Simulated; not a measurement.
# The crystal structure of ReNH₄O₄

ReNH₄O₄ (space group I4₁/a, No. 88), a = 6.037 Å and c = 11.764 Å. Cell and atoms were relaxed with PBEsol with D3(BJ) dispersion.

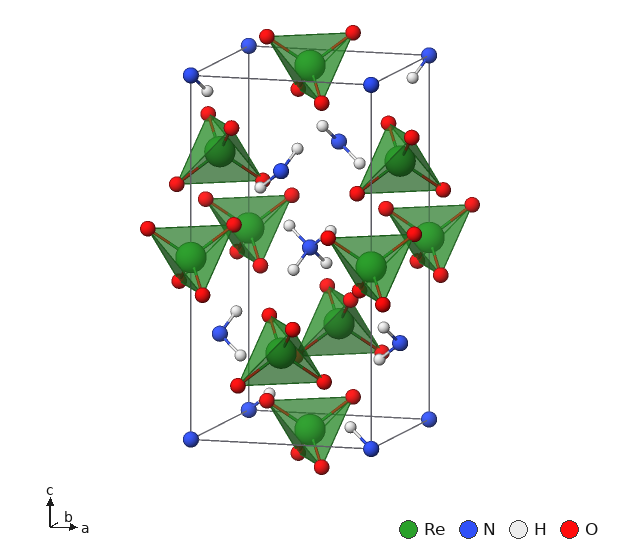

The Re atoms sit inside the shaded polyhedra. The frame is the conventional cell. Atoms beyond the cell are drawn where they complete the neighbours of those inside.

Each Re has four O neighbours, 1.73 Å away, at the corners of a regular tetrahedron. Each H has one N neighbour, 1.04 Å away. No two ReO₄ tetrahedra have an atom in common. Each N is bound to four H. Each O is bound to one Re. The bonds drawn end within small groups of atoms, which aren't bound to one another.

The conventional cell holds 4 formula units in 428.8 Å³, which makes a density of 4.16 g/cm³.

Cost of the run (cell relaxation, PBEsol-D3(BJ), ReH4NO4, 20 atoms, k-mesh 4×4×4, cutoff 420 eV): 55 s of wall time on 4 threads of Arm Neoverse V1, shared host.
